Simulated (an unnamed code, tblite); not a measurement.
**The cluster Nb₂B₂: charged states by level of theory**

Aim: the energy of removing and adding an electron for the cluster Nb₂B₂, by energy differences, and how well orbital energies stand in for it.

The runs use the unnamed code, Gaussian basis; as each input shows.

The runs, in order: charge +1 doublet, at the geometry of the singlet (PBE0-D4/def2-TZVP, PBE-D4/def2-TZVP, r2SCAN-D4/def2-TZVP, LC-ωPBE(0.10)/def2-TZVP, LC-ωPBE(0.15)/def2-TZVP, LC-ωPBE(0.20)/def2-TZVP, LC-ωPBE(0.30)/def2-TZVP); charge -1 doublet, at the geometry of the singlet (PBE0-D4/def2-TZVPD, PBE-D4/def2-TZVPD, r2SCAN-D4/def2-TZVPD, LC-ωPBE(0.10)/def2-TZVP, LC-ωPBE(0.15)/def2-TZVP, LC-ωPBE(0.20)/def2-TZVP, LC-ωPBE(0.30)/def2-TZVP); the starting singlet's energies come from earlier runs.

2 further runs of the same task are left out: 1 that didn't finish, 1 set aside as unsound or not needed. Runs told in other sessions of the task aren't counted.

**1. The structure**

The singlet was relaxed beforehand with r2SCAN-D4/def2-TZVP. At that level it is the lowest of the isomers that a small search found.

4 atoms, charge 0, spin multiplicity 1.

Atoms are counted from 1 here; the program's logs count them from 0.

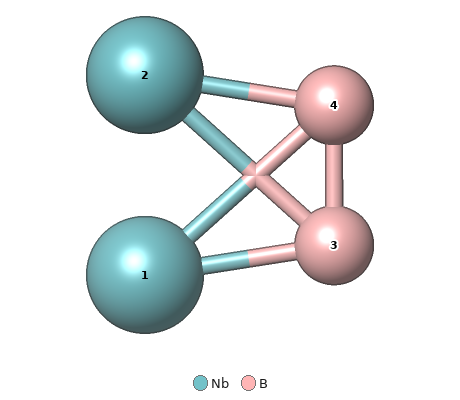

The geometry (niobium teal, boron pink); atoms are numbered from 1 in the order of the file.

Coordinates:

```xyz
4
charge 0, multiplicity 1
Nb    0.3705    0.0337   -1.4609
Nb   -0.0444   -1.5062    0.0437
B    -0.0177    1.2758    0.1814
B    -0.3085    0.1967    1.2357
```

Nb takes a core potential in the def2 sets. No spin-orbit coupling is included.

**2. Charge +1 doublet at the fixed geometry, first pass, PBE0-D4/def2-SVP**

File in.yaml:

```yaml
crystal:
  periodic: [false, false, false]
  atoms:
    - {symbol: Nb, position_ang: [0.370545, 0.033700, -1.460852]}
    - {symbol: Nb, position_ang: [-0.044353, -1.506230, 0.043676]}
    - {symbol: B, position_ang: [-0.017725, 1.275825, 0.181449]}
    - {symbol: B, position_ang: [-0.308457, 0.196705, 1.235737]}
basis:
  gaussian: {orbitals: def2-SVP}
total_charge: 1
magnetization: {spin_polarized: true, initial_magnetization: 1}
hamiltonian: {xc: pbe0, dispersion: d4}
output: {orbitals: {seedname: orbitals}}
```

Run with:

```sh
dft run in.yaml --threads 4 --pin off --events-out ev --progress --plain --max-ram 3916MiB
```

What it wrote:

```text
Functional definition: PBE0
  name "PBE0"
  cite "Adamo & Barone, J. Chem. Phys. 110, 6158 (1999) doi:10.1063/1.478522"
  cite "Perdew, Burke & Ernzerhof, Phys. Rev. Lett. 77, 3865 (1996) doi:10.1103/PhysRevLett.77.3865"
  parent pbe
  parameter a = 0.25
  parameter kappa = 0.804
  parameter beta = 0.06672455060314922
  exchange = (1 - a)*pbe_x(kappa = kappa, mu = beta*pi^2/3) + a*exact_x
  correlation = pbe_c(beta = beta)
952 factors; their error is unknown
mean field evaluation 1: about -4423.2553 eV, gradient 4.8e1 eV
mean field evaluation 2: about -4407.5839 eV, gradient 7.4e1 eV
mean field evaluation 4: about -4434.1220 eV, gradient 1.6e1 eV
mean field evaluation 8: about -4435.6239 eV, gradient 1.5e-1 eV
mean field evaluation 16: about -4435.6702 eV, gradient 5.9e-3 eV
mean field evaluation 32: about -4435.6702 eV, gradient 1.5e-5 eV
mean field -4435.67016218 eV, -163.0078718547 hartree, gradient 1.5e-5 eV, S^2 0.766277; 6 other end points of the search recorded, 0 dependent functions left out
reference -4435.67019583 eV, -163.0078730913 hartree; 18, 17 occupied and 72, 73 virtual orbitals, 952 factors
Total energy: -4435.79349718 eV, -163.0124043327 hartree
```

Wall time 7.5 s (4 threads of Arm Neoverse V1, shared host).

From the report: HOMO -10.39 eV, LUMO -7.86 eV (over both spins); ⟨S²⟩ 0.766 (pure: 0.75).

**3. Charge +1 doublet at the fixed geometry, PBE0-D4/def2-TZVP**

start.molden holds the orbitals of an earlier run on this state, given as this run's starting guess.

in.yaml: that of step 2 with these lines changed.

```diff
@@ -8,3 +8,3 @@
 basis:
-  gaussian: {orbitals: def2-SVP}
+  gaussian: {orbitals: def2-TZVP, initial_orbitals: start.molden}
 total_charge: 1
@@ -12,2 +12,3 @@
 hamiltonian: {xc: pbe0, dispersion: d4}
+scf: {omitted_lower_state_checks: [starts]}
 output: {orbitals: {seedname: orbitals}}
```

The command is unchanged.

What it wrote, cut to the lines that bear on the results:

```text
Functional definition: PBE0
  name "PBE0"
  cite "Adamo & Barone, J. Chem. Phys. 110, 6158 (1999) doi:10.1063/1.478522"
  cite "Perdew, Burke & Ernzerhof, Phys. Rev. Lett. 77, 3865 (1996) doi:10.1103/PhysRevLett.77.3865"
  parent pbe
[...]
1080 factors; their error is unknown
[...]
mean field -4438.05729079 eV, -163.0955972131 hartree, gradient 7.2e-6 eV, S^2 0.767874; 0 other end points of the search recorded, 0 dependent functions left out
reference -4438.05732419 eV, -163.0955984407 hartree; 18, 17 occupied and 124, 125 virtual orbitals, 1080 factors
Total energy: -4438.18062555 eV, -163.1001296821 hartree
Checks for a lower state left out: starts
```

It took 9.5 s on 4 threads of Arm Neoverse V1, shared host.

Report: HOMO -10.35 eV, LUMO -7.79 eV (over both spins); ⟨S²⟩ 0.768 (pure: 0.75).

**4. Charge +1 doublet at the fixed geometry, PBE-D4/def2-TZVP**

in.yaml: that of step 3 with these lines changed.

```diff
@@ -11,3 +11,3 @@
 magnetization: {spin_polarized: true, initial_magnetization: 1}
-hamiltonian: {xc: pbe0, dispersion: d4}
+hamiltonian: {xc: pbe, dispersion: d4}
 scf: {omitted_lower_state_checks: [starts]}
```

The command is unchanged.

What it wrote:

```text
Functional definition: PBE
  name "PBE"
  cite "Perdew, Burke & Ernzerhof, Phys. Rev. Lett. 77, 3865 (1996) doi:10.1103/PhysRevLett.77.3865"
  parent pbe
  parameter kappa = 0.804
  parameter beta = 0.06672455060314922
  exchange = pbe_x(kappa = kappa, mu = beta*pi^2/3)
  correlation = pbe_c(beta = beta)
these checks for a lower state are left out or cut short: starts
974 factors; their error is unknown
mean field evaluation 1: about -4440.6408 eV, gradient 4.2e0 eV
mean field evaluation 2: about -4440.7410 eV, gradient 1.4e-1 eV
mean field evaluation 4: about -4440.7337 eV, gradient 4.1e-3 eV
mean field evaluation 8: about -4440.7337 eV, gradient 3.6e-5 eV
mean field -4440.73373221 eV, -163.1939546212 hartree, gradient 3.6e-5 eV, S^2 0.756936; 0 other end points of the search recorded, 0 dependent functions left out
reference -4440.73377717 eV, -163.1939562736 hartree; 18, 17 occupied and 124, 125 virtual orbitals, 974 factors
Total energy: -4440.88050926 eV, -163.1993485782 hartree
Checks for a lower state left out: starts
```

It took 3.5 s on 4 threads of Arm Neoverse V1, shared host.

Report: HOMO -9.68 eV, LUMO -8.87 eV (over both spins); ⟨S²⟩ 0.757 (pure: 0.75).

**5. Charge +1 doublet at the fixed geometry, r2SCAN-D4/def2-TZVP**

in.yaml: that of step 4 with these lines changed.

```diff
@@ -11,3 +11,3 @@
 magnetization: {spin_polarized: true, initial_magnetization: 1}
-hamiltonian: {xc: pbe, dispersion: d4}
+hamiltonian: {xc: r2scan, dispersion: d4}
 scf: {omitted_lower_state_checks: [starts]}
```

Launched as before.

What it wrote:

```text
Functional definition: r2SCAN
  name "r2SCAN"
  cite "Furness, Kaplan, Ning, Perdew & Sun, J. Phys. Chem. Lett. 11, 8208 (2020) doi:10.1021/acs.jpclett.0c02405"
  cite "Furness, Kaplan, Ning, Perdew & Sun, J. Phys. Chem. Lett. 11, 9248 (2020) doi:10.1021/acs.jpclett.0c03077"
  parent r2scan
  parameter k0 = 0.174
  parameter k1 = 0.065
  parameter a1 = 4.9479
  exchange = r2scan_x(k0 = k0, k1 = k1, a1 = a1)
  correlation = r2scan_c
these checks for a lower state are left out or cut short: starts
974 factors; their error is unknown
mean field evaluation 1: about -4441.6145 eV, gradient 3.0e0 eV
mean field evaluation 2: about -4441.6654 eV, gradient 8.0e-2 eV
mean field evaluation 4: about -4441.6592 eV, gradient 2.4e-3 eV
mean field evaluation 8: about -4441.6592 eV, gradient 5.5e-5 eV
mean field -4441.65924571 eV, -163.2279666151 hartree, gradient 1.1e-5 eV, S^2 0.767297; 0 other end points of the search recorded, 0 dependent functions left out
reference -4441.65926709 eV, -163.2279674008 hartree; 18, 17 occupied and 124, 125 virtual orbitals, 974 factors
Total energy: -4441.68521045 eV, -163.2289208015 hartree
Checks for a lower state left out: starts
```

Run time: 8.5 s. Hardware: 4 threads of Arm Neoverse V1, shared host.

HOMO -9.79 eV, LUMO -8.45 eV (over both spins); ⟨S²⟩ 0.767 (pure: 0.75).

**6. Charge +1 doublet at the fixed geometry, LC-ωPBE(0.10)/def2-TZVP**

in.yaml: that of step 5 with these lines changed.

```diff
@@ -11,3 +11,3 @@
 magnetization: {spin_polarized: true, initial_magnetization: 1}
-hamiltonian: {xc: r2scan, dispersion: d4}
+hamiltonian: {xc: {name: LC-wPBE, parameters: {omega: 0.1/bohr}}}
 scf: {omitted_lower_state_checks: [starts]}
```

The command is unchanged.

What it wrote, cut to the lines that bear on the results:

```text
Functional definition: LC-wPBE
  name "LC-wPBE"
  cite "Vydrov & Scuseria, J. Chem. Phys. 125, 234109 (2006) doi:10.1063/1.2409292"
  cite "Heyd & Scuseria, J. Chem. Phys. 120, 7274 (2004) doi:10.1063/1.1668634"
  cite "Ernzerhof & Perdew, J. Chem. Phys. 109, 3313 (1998) doi:10.1063/1.476928"
  cite "Perdew, Burke & Ernzerhof, Phys. Rev. Lett. 77, 3865 (1996) doi:10.1103/PhysRevLett.77.3865"
  parent pbe
[...]
  with omega = 0.1/bohr from the input
[...]
974 factors; their error is unknown
84 factors; integrals over basis functions are off by at most 1.1e-5 eV
[...]
mean field -4440.97557447 eV, -163.2028421604 hartree, gradient 9.8e-6 eV, S^2 0.757415; 0 other end points of the search recorded, 0 dependent functions left out
reference -4440.97557459 eV, -163.2028421649 hartree; 18, 17 occupied and 124, 125 virtual orbitals, 974 factors
Total energy: -4440.97557459 eV, -163.2028421649 hartree
Checks for a lower state left out: starts
```

Run time: 6.5 s. Hardware: 4 threads of Arm Neoverse V1, shared host.

HOMO -11.05 eV, LUMO -7.44 eV (over both spins); ⟨S²⟩ 0.757 (pure: 0.75).

**7. Charge +1 doublet at the fixed geometry, LC-ωPBE(0.15)/def2-TZVP**

in.yaml: that of step 6 with these lines changed.

```diff
@@ -11,3 +11,3 @@
 magnetization: {spin_polarized: true, initial_magnetization: 1}
-hamiltonian: {xc: {name: LC-wPBE, parameters: {omega: 0.1/bohr}}}
+hamiltonian: {xc: {name: LC-wPBE, parameters: {omega: 0.15/bohr}}}
 scf: {omitted_lower_state_checks: [starts]}
```

Same command.

What it wrote, cut to the lines that bear on the results:

```text
Functional definition: LC-wPBE
  name "LC-wPBE"
  cite "Vydrov & Scuseria, J. Chem. Phys. 125, 234109 (2006) doi:10.1063/1.2409292"
  cite "Heyd & Scuseria, J. Chem. Phys. 120, 7274 (2004) doi:10.1063/1.1668634"
  cite "Ernzerhof & Perdew, J. Chem. Phys. 109, 3313 (1998) doi:10.1063/1.476928"
  cite "Perdew, Burke & Ernzerhof, Phys. Rev. Lett. 77, 3865 (1996) doi:10.1103/PhysRevLett.77.3865"
  parent pbe
[...]
  with omega = 0.15/bohr from the input
[...]
974 factors; their error is unknown
118 factors; integrals over basis functions are off by at most 4.7e-5 eV
[...]
mean field -4440.68025117 eV, -163.1919892293 hartree, gradient 2.4e-5 eV, S^2 0.760206; 0 other end points of the search recorded, 0 dependent functions left out
reference -4440.68025122 eV, -163.1919892311 hartree; 18, 17 occupied and 124, 125 virtual orbitals, 974 factors
Total energy: -4440.68025122 eV, -163.1919892311 hartree
Checks for a lower state left out: starts
```

It took 9.5 s on 4 threads of Arm Neoverse V1, shared host.

From the report: HOMO -11.47 eV, LUMO -6.82 eV (over both spins); ⟨S²⟩ 0.760 (pure: 0.75).

**8. Charge +1 doublet at the fixed geometry, LC-ωPBE(0.20)/def2-TZVP**

in.yaml: that of step 7 with these lines changed.

```diff
@@ -11,3 +11,3 @@
 magnetization: {spin_polarized: true, initial_magnetization: 1}
-hamiltonian: {xc: {name: LC-wPBE, parameters: {omega: 0.15/bohr}}}
+hamiltonian: {xc: {name: LC-wPBE, parameters: {omega: 0.2/bohr}}}
 scf: {omitted_lower_state_checks: [starts]}
```

The command is unchanged.

What it wrote, cut to the lines that bear on the results:

```text
Functional definition: LC-wPBE
  name "LC-wPBE"
  cite "Vydrov & Scuseria, J. Chem. Phys. 125, 234109 (2006) doi:10.1063/1.2409292"
  cite "Heyd & Scuseria, J. Chem. Phys. 120, 7274 (2004) doi:10.1063/1.1668634"
  cite "Ernzerhof & Perdew, J. Chem. Phys. 109, 3313 (1998) doi:10.1063/1.476928"
  cite "Perdew, Burke & Ernzerhof, Phys. Rev. Lett. 77, 3865 (1996) doi:10.1103/PhysRevLett.77.3865"
  parent pbe
[...]
  with omega = 0.2/bohr from the input
[...]
974 factors; their error is unknown
194 factors; integrals over basis functions are off by at most 4.7e-6 eV
[...]
mean field -4440.12687655 eV, -163.1716530872 hartree, gradient 1.9e-5 eV, S^2 0.766049; 0 other end points of the search recorded, 0 dependent functions left out
reference -4440.12687658 eV, -163.1716530883 hartree; 18, 17 occupied and 124, 125 virtual orbitals, 974 factors
Total energy: -4440.12687658 eV, -163.1716530883 hartree
Checks for a lower state left out: starts
```

It took 9.5 s on 4 threads of Arm Neoverse V1, shared host.

HOMO -11.77 eV, LUMO -6.33 eV (over both spins); ⟨S²⟩ 0.766 (pure: 0.75).

**9. Charge +1 doublet at the fixed geometry, LC-ωPBE(0.30)/def2-TZVP**

in.yaml: that of step 8 with these lines changed.

```diff
@@ -11,3 +11,3 @@
 magnetization: {spin_polarized: true, initial_magnetization: 1}
-hamiltonian: {xc: {name: LC-wPBE, parameters: {omega: 0.2/bohr}}}
+hamiltonian: {xc: {name: LC-wPBE, parameters: {omega: 0.3/bohr}}}
 scf: {omitted_lower_state_checks: [starts]}
```

The command is unchanged.

What it wrote, cut to the lines that bear on the results:

```text
Functional definition: LC-wPBE
  name "LC-wPBE"
  cite "Vydrov & Scuseria, J. Chem. Phys. 125, 234109 (2006) doi:10.1063/1.2409292"
  cite "Heyd & Scuseria, J. Chem. Phys. 120, 7274 (2004) doi:10.1063/1.1668634"
  cite "Ernzerhof & Perdew, J. Chem. Phys. 109, 3313 (1998) doi:10.1063/1.476928"
  cite "Perdew, Burke & Ernzerhof, Phys. Rev. Lett. 77, 3865 (1996) doi:10.1103/PhysRevLett.77.3865"
  parent pbe
[...]
  with omega = 0.3/bohr from the input
[...]
974 factors; their error is unknown
270 factors; integrals over basis functions are off by at most 2.0e-5 eV
[...]
mean field -4438.68138706 eV, -163.1185323280 hartree, gradient 9.1e-6 eV, S^2 0.792597; 0 other end points of the search recorded, 0 dependent functions left out
reference -4438.68138707 eV, -163.1185323285 hartree; 18, 17 occupied and 124, 125 virtual orbitals, 974 factors
Total energy: -4438.68138707 eV, -163.1185323285 hartree
Checks for a lower state left out: starts
```

Run time: 13 s. Hardware: 4 threads of Arm Neoverse V1, shared host.

Report: HOMO -12.12 eV, LUMO -5.72 eV (over both spins); ⟨S²⟩ 0.793 (pure: 0.75).

**10. Vertical ionisation energy**

Charged state less starting state, singlet to doublet; the starting state's energies are those of its earlier runs.

```tsv
level	vertical ionisation energy (eV)	time
PBE-D4/def2-TZVP	+6.50	5.2 s
r2SCAN-D4/def2-TZVP	+6.31	12 s
PBE0-D4/def2-TZVP	+6.28	11 s
```

Times add the two runs; a level without a time comes out of a correlated run.

Beside −ε(HOMO) of the starting state:

```tsv
level	−ε(HOMO) (eV)	by difference (eV)	mismatch (eV)
PBE-D4/def2-TZVP	4.13	6.50	-2.37
r2SCAN-D4/def2-TZVP	4.17	6.31	-2.14
PBE0-D4/def2-TZVP	4.77	6.28	-1.51
```

Tuning ω of LC-ωPBE, so that −ε(HOMO) meets the ionisation energy:

```tsv
ω (1/bohr)	−ε(HOMO) (eV)	by difference (eV)
0.1	5.51	6.45
0.15	5.94	6.36
0.2	6.22	6.25
0.3	6.50	6.06
```

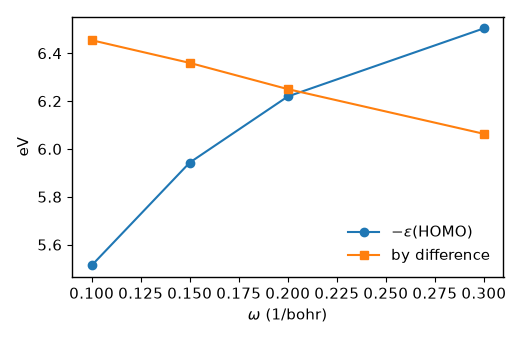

Both estimates against ω; the tuned value is where they cross.

**11. Charge -1 doublet at the fixed geometry, first pass, PBE0-D4/def2-SVP**

File in.yaml:

```yaml
crystal:
  periodic: [false, false, false]
  atoms:
    - {symbol: Nb, position_ang: [0.370545, 0.033700, -1.460852]}
    - {symbol: Nb, position_ang: [-0.044353, -1.506230, 0.043676]}
    - {symbol: B, position_ang: [-0.017725, 1.275825, 0.181449]}
    - {symbol: B, position_ang: [-0.308457, 0.196705, 1.235737]}
basis:
  gaussian: {orbitals: def2-SVP}
total_charge: -1
magnetization: {spin_polarized: true, initial_magnetization: 1}
hamiltonian: {xc: pbe0, dispersion: d4}
output: {orbitals: {seedname: orbitals}}
```

The command is unchanged.

What it wrote, cut to the lines that bear on the results:

```text
Functional definition: PBE0
  name "PBE0"
  cite "Adamo & Barone, J. Chem. Phys. 110, 6158 (1999) doi:10.1063/1.478522"
  cite "Perdew, Burke & Ernzerhof, Phys. Rev. Lett. 77, 3865 (1996) doi:10.1103/PhysRevLett.77.3865"
  parent pbe
[...]
952 factors; their error is unknown
[...]
mean field -4443.17278928 eV, -163.2835883155 hartree, gradient 1.5e-5 eV, S^2 1.393729; 20 other end points of the search recorded, 0 dependent functions left out
reference -4443.17281487 eV, -163.2835892559 hartree; 19, 18 occupied and 71, 72 virtual orbitals, 952 factors
Total energy: -4443.33219069 eV, -163.2894462092 hartree
```

Run time: 34 s. Hardware: 4 threads of Arm Neoverse V1, shared host.

From the report: HOMO 0.31 eV, LUMO 2.00 eV (over both spins); ⟨S²⟩ 1.394 (pure: 0.75); the next solution that the search met lies 0.362 eV higher. Doubts: spin contamination, highest occupied level lies above zero.

**12. Charge -1 doublet at the fixed geometry, PBE0-D4/def2-TZVPD**

in.yaml: that of step 11 with these lines changed.

```diff
@@ -8,3 +8,3 @@
 basis:
-  gaussian: {orbitals: def2-SVP}
+  gaussian: {orbitals: def2-TZVPD, initial_orbitals: start.molden}
 total_charge: -1
@@ -12,2 +12,3 @@
 hamiltonian: {xc: pbe0, dispersion: d4}
+scf: {omitted_lower_state_checks: [starts]}
 output: {orbitals: {seedname: orbitals}}
```

The command is unchanged.

What it wrote:

```text
Functional definition: PBE0
  name "PBE0"
  cite "Adamo & Barone, J. Chem. Phys. 110, 6158 (1999) doi:10.1063/1.478522"
  cite "Perdew, Burke & Ernzerhof, Phys. Rev. Lett. 77, 3865 (1996) doi:10.1103/PhysRevLett.77.3865"
  parent pbe
  parameter a = 0.25
  parameter kappa = 0.804
  parameter beta = 0.06672455060314922
  exchange = (1 - a)*pbe_x(kappa = kappa, mu = beta*pi^2/3) + a*exact_x
  correlation = pbe_c(beta = beta)
these checks for a lower state are left out or cut short: starts
1072 factors; their error is unknown
mean field evaluation 1: about -4444.6677 eV, gradient 3.3e1 eV
mean field evaluation 2: about -4445.4703 eV, gradient 8.1e-1 eV
mean field evaluation 4: about -4445.5164 eV, gradient 1.4e-1 eV
mean field evaluation 8: about -4445.5165 eV, gradient 4.4e-5 eV
mean field -4445.51648342 eV, -163.3697174864 hartree, gradient 1.8e-5 eV, S^2 1.411707; 0 other end points of the search recorded, 0 dependent functions left out
reference -4445.51650965 eV, -163.3697184505 hartree; 19, 18 occupied and 135, 136 virtual orbitals, 1072 factors
Total energy: -4445.67588547 eV, -163.3755754038 hartree
Checks for a lower state left out: starts
```

Wall time 7.5 s (4 threads of Arm Neoverse V1, shared host).

HOMO 0.27 eV, LUMO 1.89 eV (over both spins); ⟨S²⟩ 1.412 (pure: 0.75). Doubts: spin contamination, highest occupied level lies above zero.

**13. Charge -1 doublet at the fixed geometry, PBE-D4/def2-TZVPD**

in.yaml: that of step 12 with these lines changed.

```diff
@@ -11,3 +11,3 @@
 magnetization: {spin_polarized: true, initial_magnetization: 1}
-hamiltonian: {xc: pbe0, dispersion: d4}
+hamiltonian: {xc: pbe, dispersion: d4}
 scf: {omitted_lower_state_checks: [starts]}
```

Same command.

What it wrote:

```text
Functional definition: PBE
  name "PBE"
  cite "Perdew, Burke & Ernzerhof, Phys. Rev. Lett. 77, 3865 (1996) doi:10.1103/PhysRevLett.77.3865"
  parent pbe
  parameter kappa = 0.804
  parameter beta = 0.06672455060314922
  exchange = pbe_x(kappa = kappa, mu = beta*pi^2/3)
  correlation = pbe_c(beta = beta)
these checks for a lower state are left out or cut short: starts
966 factors; their error is unknown
mean field evaluation 1: about -4448.0554 eV, gradient 4.2e0 eV
mean field evaluation 2: about -4448.2303 eV, gradient 3.8e-1 eV
mean field evaluation 4: about -4448.2525 eV, gradient 1.5e-1 eV
mean field evaluation 8: about -4448.2575 eV, gradient 2.1e-2 eV
mean field evaluation 16: about -4448.2576 eV, gradient 6.5e-5 eV
mean field -4448.25761312 eV, -163.4704521448 hartree, gradient 5.2e-6 eV, S^2 0.789978; 0 other end points of the search recorded, 0 dependent functions left out
reference -4448.25764654 eV, -163.4704533730 hartree; 19, 18 occupied and 135, 136 virtual orbitals, 966 factors
Total energy: -4448.44746683 eV, -163.4774291401 hartree
Checks for a lower state left out: starts
```

Run time: 15 s. Hardware: 4 threads of Arm Neoverse V1, shared host.

Report: HOMO 1.09 eV, LUMO 1.32 eV (over both spins); ⟨S²⟩ 0.790 (pure: 0.75). Doubts: highest occupied level lies above zero.

**14. Charge -1 doublet at the fixed geometry, r2SCAN-D4/def2-TZVPD**

in.yaml: that of step 13 with these lines changed.

```diff
@@ -11,3 +11,3 @@
 magnetization: {spin_polarized: true, initial_magnetization: 1}
-hamiltonian: {xc: pbe, dispersion: d4}
+hamiltonian: {xc: r2scan, dispersion: d4}
 scf: {omitted_lower_state_checks: [starts]}
```

The command is unchanged.

What it wrote, cut to the lines that bear on the results:

```text
Functional definition: r2SCAN
  name "r2SCAN"
  cite "Furness, Kaplan, Ning, Perdew & Sun, J. Phys. Chem. Lett. 11, 8208 (2020) doi:10.1021/acs.jpclett.0c02405"
  cite "Furness, Kaplan, Ning, Perdew & Sun, J. Phys. Chem. Lett. 11, 9248 (2020) doi:10.1021/acs.jpclett.0c03077"
  parent r2scan
[...]
966 factors; their error is unknown
[...]
mean field -4449.18620216 eV, -163.5045771626 hartree, gradient 1.5e-5 eV, S^2 1.397282; 0 other end points of the search recorded, 0 dependent functions left out
reference -4449.18623466 eV, -163.5045783571 hartree; 19, 18 occupied and 135, 136 virtual orbitals, 966 factors
Total energy: -4449.22003904 eV, -163.5058206450 hartree
Checks for a lower state left out: starts
```

It took 23 s on 4 threads of Arm Neoverse V1, shared host.

HOMO 0.84 eV, LUMO 1.56 eV (over both spins); ⟨S²⟩ 1.397 (pure: 0.75). Doubts: spin contamination, highest occupied level lies above zero.

[end of part 1 of 2]
